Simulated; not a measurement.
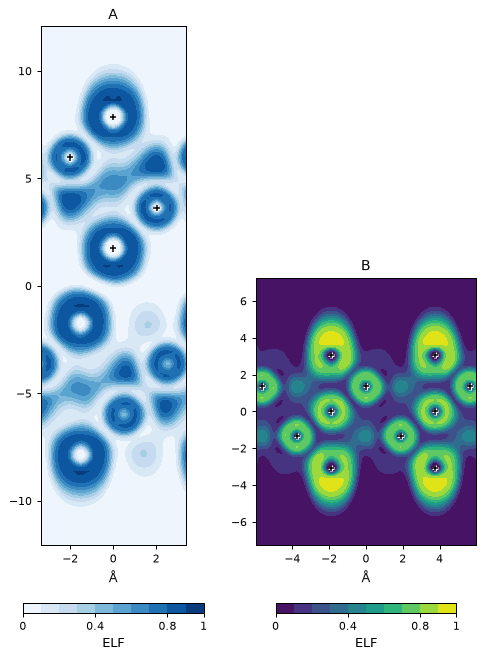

The ELF of 2 systems, each on a plane through atoms (crosses mark nuclei in the plane).

The calculation used an electronic-structure code, DFT PBE+D3(BJ), scalar-relativistic, plane waves, PAW.

System 1: ZrBr (slab), the (110) plane of the calculation cell, a cut from vacuum to vacuum. 

```
CELL_PARAMETERS angstrom
3.49038 0.00000 0.00000
-1.74519 3.02276 0.00000
0.00000 0.00000 29.75698
ATOMIC_POSITIONS crystal
Br 0.00000 0.00000 0.15123
Zr 0.33333 0.66667 0.21495
Zr 0.66667 0.33333 0.29345
Br 0.00000 0.00000 0.35718
Br 0.16667 0.66667 0.47412
Zr 0.50000 0.33333 0.53785
Zr 0.83333 0.00000 0.61635
Br 0.16667 0.66667 0.68008
```

System 2: Nb2S2N (slab), the (110) plane of the calculation cell, a cut from vacuum to vacuum. Not relaxed (largest force 1.5 eV/Å); computed without spin polarisation.

### Match each panel to its system.

Panel A is system 1, ZrBr: the plane holds Br and Zr. Zr–Br (2.77 Å): the ELF is about 0.30 at the midpoint. Panel B is system 2, Nb2S2N: the plane holds Nb, N and S. Nb–N (2.32 Å): the ELF peaks at about 0.80 in the valence shell of N, 0.7 Å from its nucleus, and is about 0.20 at the midpoint; no shared electron pair shows on this line.

Cost: of two timed runs behind this (PBE+D3(BJ) single point; inputs of 5 to 8 atoms), the shorter needed 18 s of wall time and the longer 65 s, on one thread of Intel Xeon 6975P-C (Granite Rapids) or Intel Xeon Platinum 8375C (Ice Lake). The hosts were shared with other jobs. The program was a development build.
